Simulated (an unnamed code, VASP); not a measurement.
## KTaO3 in two plane-wave programs

Wanted: the spread between two codes on one cell, functional and k mesh.

Calculated with the unnamed code; plane waves, with VASP 6.6.1 beside it; relaxation of cell and atoms at r2SCAN.

### 1. Set-up

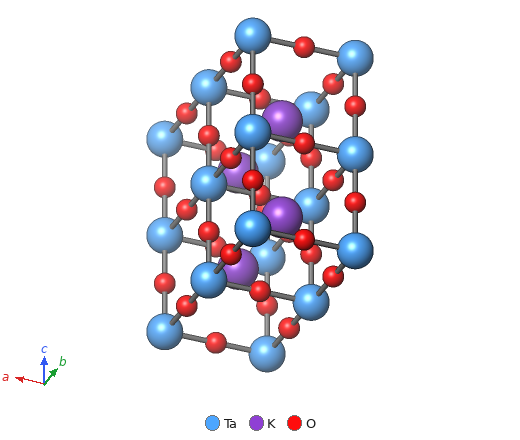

The starting structure, seen from a free direction (tantalum blue, potassium purple, oxygen red). 1×2×2 cells are drawn. Some periodic images of atoms are drawn too.

Coordinates:

```cif
data_structure
_symmetry_space_group_name_H-M 'P 1'
_symmetry_Int_Tables_number 1
_cell_length_a 3.9883
_cell_length_b 3.9883
_cell_length_c 3.9883
_cell_angle_alpha 90.000
_cell_angle_beta 90.000
_cell_angle_gamma 90.000
_cell_volume 63.44
loop_
_atom_site_label
_atom_site_type_symbol
_atom_site_fract_x
_atom_site_fract_y
_atom_site_fract_z
_atom_site_occupancy
Ta1 Ta 0.00000 0.00000 0.00000 1
K2 K 0.50000 0.50000 0.50000 1
O3 O 0.00000 0.00000 0.50000 1
O4 O 0.00000 0.50000 0.00000 1
O5 O 0.50000 0.00000 0.00000 1
```

### 2. VASP: relaxation of cell and atoms, r2SCAN

The relaxed volume is the usual yardstick between codes: its relative difference is about their pressure difference at one cell divided by the bulk modulus.

Lines of VASP's logs that name or quote its potential files are left out.

File INCAR:

```
SYSTEM = KTaO3
PREC = Accurate
ENCUT = 520
EDIFF = 1E-07
NELM = 100
ISMEAR = 0
SIGMA = 0.03
LREAL = .FALSE.
ALGO = Normal
METAGGA = R2SCAN
LASPH = .TRUE.
NBANDS = 25
LORBIT = 11
LWAVE = .FALSE.
LCHARG = .FALSE.
KPAR = 4
IBRION = 2
NSW = 50
ISIF = 3
EDIFFG = -0.002
```

File POSCAR:

```
KTaO3
1.0
    3.9883000000      0.0000000000      0.0000000000
    0.0000000000      3.9883000000      0.0000000000
    0.0000000000      0.0000000000      3.9883000000
Ta K O
1 1 3
Direct
    0.0000000000      0.0000000000      0.0000000000
    0.5000000000      0.5000000000      0.5000000000
    0.0000000000      0.0000000000      0.5000000000
    0.0000000000      0.5000000000      0.0000000000
    0.5000000000      0.0000000000      0.0000000000
```

File KPOINTS:

```
Automatic mesh
0
Gamma
6 6 6
0 0 0
```

Potentials, in the order of the species: Ta_pv, K_sv and O (PBE family, release 64).

On the command line:

```sh
mpirun -np 4 vasp_std
```

Numbers of over 12 decimals in the logs are rounded to 6 here.

Log:

```text
[banner, memory and clock lines left out]
running    4 mpi-ranks, on    1 nodes
 distrk:  each k-point on    1 cores,    4 groups
 distr:  one band on    1 cores,    1 groups

 POSCAR found type information on POSCAR TaK O
 POSCAR found :  3 types and       5 ions
|                                                                             |
|               ----> ADVICE to this user running VASP <----                  |
|                                                                             |
|     You enforced a specific xc type in the INCAR file but a different       |
|     [... a line on the potential file left out ...]
|     I HOPE YOU KNOW WHAT YOU ARE DOING!                                     |
|                                                                             |

 LDA part: xc-table for (None), standard interpolation
 POSCAR, INCAR and KPOINTS ok, starting setup
 FFT: planning ... GRIDC
 FFT: planning ... GRID_SOFT
 FFT: planning ... GRID
 WAVECAR not read
 entering main loop
       N       E                     dE             d eps       ncg     rms          rms(c)
DAV:   1     0.278316793207E+03    0.27832E+03   -0.21730E+04  1000   0.156E+03
DAV:   2    -0.872404740457E+02   -0.36556E+03   -0.35579E+03  1181   0.440E+02
DAV:   3    -0.106352742370E+03   -0.19112E+02   -0.19034E+02  1487   0.983E+01
DAV:   4    -0.107100780429E+03   -0.74804E+00   -0.74673E+00  1646   0.122E+01
DAV:   5    -0.107105572914E+03   -0.47925E-02   -0.47918E-02  1390   0.964E-01    0.348E+01
DAV:   6    -0.868197756782E+02    0.20286E+02   -0.26365E+01  1406   0.413E+01    0.125E+01
DAV:   7    -0.871362863675E+02   -0.31651E+00   -0.16377E+00  1245   0.842E+00    0.751E+00
DAV:   8    -0.872022530359E+02   -0.65967E-01   -0.54928E-01  1257   0.564E+00    0.214E+00
DAV:   9    -0.871612787156E+02    0.40974E-01   -0.15624E-01  1283   0.248E+00    0.415E-01
DAV:  10    -0.871623906748E+02   -0.11120E-02   -0.56857E-03  1394   0.608E-01    0.218E-01
DAV:  11    -0.871619634488E+02    0.42723E-03   -0.55886E-03  1311   0.445E-01    0.755E-02
DAV:  12    -0.871618788195E+02    0.84629E-04   -0.31290E-04  1332   0.125E-01    0.334E-02
DAV:  13    -0.871618689630E+02    0.98566E-05   -0.34870E-05  1350   0.380E-02    0.728E-03
DAV:  14    -0.871618673004E+02    0.16625E-05   -0.40280E-06  1311   0.119E-02    0.128E-03
DAV:  15    -0.871618672437E+02    0.56763E-07   -0.18299E-07  1134   0.299E-03
   1 F= -.87161867E+02 E0= -.87161867E+02  d E =-.871619E+02
 curvature:   0.00 expect dE= 0.000E+00 dE for cont linesearch  0.000E+00
 trial: gam= 0.00000 g(F)=  0.000E+00 g(S)=  0.679E-02 ort = 0.000E+00 (trialstep = 0.100E+01)
 search vector abs. value=  0.679E-02
 bond charge predicted
       N       E                     dE             d eps       ncg     rms          rms(c)
DAV:   1    -0.871992670976E+02   -0.37400E-01   -0.11752E+00  1133   0.101E+01    0.182E+00
DAV:   2    -0.871678868644E+02    0.31380E-01   -0.10303E-01  1289   0.229E+00    0.883E-01
DAV:   3    -0.871609989671E+02    0.68879E-02   -0.11043E-02  1338   0.964E-01    0.226E-01
DAV:   4    -0.871603517876E+02    0.64718E-03   -0.31108E-03  1519   0.395E-01    0.107E-01
DAV:   5    -0.871603800600E+02   -0.28272E-04   -0.13797E-04  1687   0.700E-02    0.416E-02
DAV:   6    -0.871603782852E+02    0.17748E-05   -0.49708E-05  1700   0.462E-02    0.148E-02
DAV:   7    -0.871603777327E+02    0.55256E-06   -0.22816E-06  1482   0.117E-02    0.369E-03
DAV:   8    -0.871603773212E+02    0.41145E-06   -0.20701E-07  1130   0.331E-03    0.102E-03
DAV:   9    -0.871603774089E+02   -0.87658E-07   -0.59542E-08   917   0.206E-03
   2 F= -.87160377E+02 E0= -.87160377E+02  d E =0.148983E-02
 trial-energy change:    0.001490  1 .order    0.001397   -0.006793    0.009587
 step:   0.4065(harm=  0.4147)  dis= 0.00000  next Energy=   -87.163242 (dE=-0.137E-02)
 bond charge predicted
       N       E                     dE             d eps       ncg     rms          rms(c)
DAV:   1    -0.871770067640E+02   -0.16629E-01   -0.41340E-01  1146   0.598E+00    0.108E+00
DAV:   2    -0.871658041471E+02    0.11203E-01   -0.36111E-02  1216   0.137E+00    0.520E-01
DAV:   3    -0.871633833881E+02    0.24208E-02   -0.38784E-03  1337   0.577E-01    0.128E-01
DAV:   4    -0.871631842840E+02    0.19910E-03   -0.10897E-03  1480   0.230E-01    0.617E-02
DAV:   5    -0.871632166710E+02   -0.32387E-04   -0.43788E-05  1632   0.400E-02    0.264E-02
DAV:   6    -0.871632321107E+02   -0.15440E-04   -0.18667E-05  1700   0.269E-02    0.857E-03
DAV:   7    -0.871632322717E+02   -0.16106E-06   -0.71623E-07  1353   0.659E-03    0.219E-03
DAV:   8    -0.871632326172E+02   -0.34550E-06   -0.52534E-08   954   0.220E-03    0.557E-04
DAV:   9    -0.871632325687E+02    0.48499E-07   -0.19318E-08   899   0.123E-03
   3 F= -.87163233E+02 E0= -.87163233E+02  d E =-.136533E-02
 curvature:  -0.21 expect dE=-0.479E-07 dE for cont linesearch -0.479E-07
 trial: gam=-0.00580 g(F)=  0.350E-66 g(S)=  0.231E-06 ort = 0.396E-04 (trialstep = 0.881E+00)
 search vector abs. value=  0.108E-09
 reached required accuracy - stopping structural energy minimisation
```

From OUTCAR (step 2):

```text
ion  position               nearest neighbor table
   1  0.000  0.000  0.000-   3 1.99   4 1.99   5 1.99   3 1.99   4 1.99   5 1.99   2 3.45   2 3.45
                             2 3.45   2 3.45   2 3.45   2 3.45   2 3.45   2 3.45
   2  0.500  0.500  0.500-   3 2.82   4 2.82   5 2.82   4 2.82   5 2.82   3 2.82   5 2.82   5 2.82
                             3 2.82   4 2.82   4 2.82   3 2.82   1 3.45   1 3.45   1 3.45   1 3.45
   3  0.000  0.000  0.500-   1 1.99   1 1.99   2 2.82   2 2.82   2 2.82   2 2.82
   4  0.000  0.500  0.000-   1 1.99   1 1.99   2 2.82   2 2.82   2 2.82   2 2.82
   5  0.500  0.000  0.000-   1 1.99   1 1.99   2 2.82   2 2.82   2 2.82   2 2.82

  LATTYP: Found a simple cubic cell.
 ALAT       =     3.9883000000

 Subroutine GETGRP returns: Found 48 space group operations
 (whereof 48 operations were pure point group operations)

The static configuration has the point symmetry O_h .

 Found     20 irreducible k-points:

   k-points           NKPTS =     20   k-points in BZ     NKDIM =     20   number of bands    NBANDS=     25

   dimension x,y,z NGX =    30 NGY =   30 NGZ =   30
   dimension x,y,z NGXF=    60 NGYF=   60 NGZF=   60

   ENCUT  =  520.0 eV  38.22 Ry    6.18 a.u.   7.42  7.42  7.42*2*pi/ulx,y,z

   NELECT =      38.0000    total number of electrons

 k-points in reciprocal lattice and weights: Automatic mesh
   0.00000000  0.00000000  0.00000000       0.005
   0.16666667  0.00000000  0.00000000       0.028
   0.33333333  0.00000000  0.00000000       0.028
   0.50000000  0.00000000  0.00000000       0.014
   0.16666667  0.16666667  0.00000000       0.056
   0.33333333  0.16666667  0.00000000       0.111
   0.50000000  0.16666667  0.00000000       0.056
   0.33333333  0.33333333  0.00000000       0.056
   0.50000000  0.33333333  0.00000000       0.056
[...]
0.50000000  0.50000000  0.33333333       0.028
   0.50000000  0.50000000  0.50000000       0.005

 average (electrostatic) potential at core
       1 -46.7520       2 -36.3824       3 -75.6381       4 -75.6381       5 -75.6381

 E-fermi :   1.5732

 k-point     1 :       0.0000    0.0000    0.0000
  band No.  band energies     occupation
    ...
     15       0.2949      2.00000
     16       0.2949      2.00000
     17       0.7262      2.00000
     18       0.7262      2.00000
     19       0.7262      2.00000
     20       3.9645      0.00000
     21       3.9645      0.00000
     22       3.9645      0.00000
     23       8.3837      0.00000
     24       8.3838      0.00000
    ...

 k-point     2 :       0.1667    0.0000    0.0000
  band No.  band energies     occupation
    ...
     15      -0.0811      2.00000
     16       0.0658      2.00000
     17       0.1771      2.00000
     18       0.6130      2.00000
     19       0.6130      2.00000
     20       4.0009      0.00000
     21       4.7355      0.00000
     22       4.7355      0.00000
     23       8.3927      0.00000
     24       9.0452      0.00000
    ...

 k-point     3 :       0.3333    0.0000    0.0000
  band No.  band energies     occupation
    ...
     15      -0.7119      2.00000
     16      -0.5561      2.00000
     17      -0.0444      2.00000
     18       0.5268      2.00000
     19       0.5268      2.00000
     20       4.0761      0.00000
     21       6.0972      0.00000
     22       6.0972      0.00000
     23       8.4071      0.00000
     24       9.9072      0.00000
    ...

  Total        0.0028267      0.0028267      0.0028267      0.0000000      0.0000000     -0.0000000
  in kB        0.0709825      0.0709825      0.0709825      0.0000000      0.0000000     -0.0000000
  external PRESSURE =       0.0709825 kB  Pullay stress =       0.0000000 kB

  energy-cutoff  :      520.00
  volume of cell :       63.80
      direct lattice vectors                 reciprocal lattice vectors
     3.995878295  0.000000000 -0.000000000     0.250257872 -0.000000000 -0.000000000
     0.000000000  3.995878295 -0.000000000    -0.000000000  0.250257872 -0.000000000
     0.000000000  0.000000000  3.995878295     0.000000000  0.000000000  0.250257872

 POSITION                                       TOTAL-FORCE (eV/Angst)
 -----------------------------------------------------------------------------------
      0.00000      0.00000      0.00000         0.000000     -0.000000      0.000000
      1.99794      1.99794      1.99794        -0.000000      0.000000      0.000000
      0.00000      0.00000      1.99794         0.000000      0.000000      0.000000
      0.00000      1.99794     -0.00000         0.000000     -0.000000      0.000000
      1.99794      0.00000     -0.00000         0.000000     -0.000000      0.000000
 -----------------------------------------------------------------------------------
    total drift:                                0.000000     -0.000000      0.000000

  FREE ENERGIE OF THE ION-ELECTRON SYSTEM (eV)
  ---------------------------------------------------
  free  energy   TOTEN  =       -87.1632325687 eV

  energy  without entropy=      -87.1632325687  energy(sigma->0) =      -87.16323257

 reached required accuracy - stopping structural energy minimisation

 total charge
# of ion       s       p       d       tot
------------------------------------------
    1        0.359   6.351   2.001   8.711
    2        1.963   5.701   0.044   7.708
    3        1.567   3.545   0.000   5.111
    4        1.567   3.545   0.000   5.111
    5        1.567   3.545   0.000   5.111
--------------------------------------------------
tot          7.021  22.686   2.045  31.753

[... 3 further parts left out ...]
```

(Continued in part 2 of 2.)

[Lines on the potential files, build, host, timing and source positions are cut from VASP's logs without a mark.]

[Logs are printed without paths, hosts, clocks, repeated set-up lines and the standing remarks that a program may print on its own settings, such as how far it seeks lower states.]

[Hosts, paths, dates, database ids (printed as entryN), source tags and the programs' standing remarks are cut or masked in the printed files.]
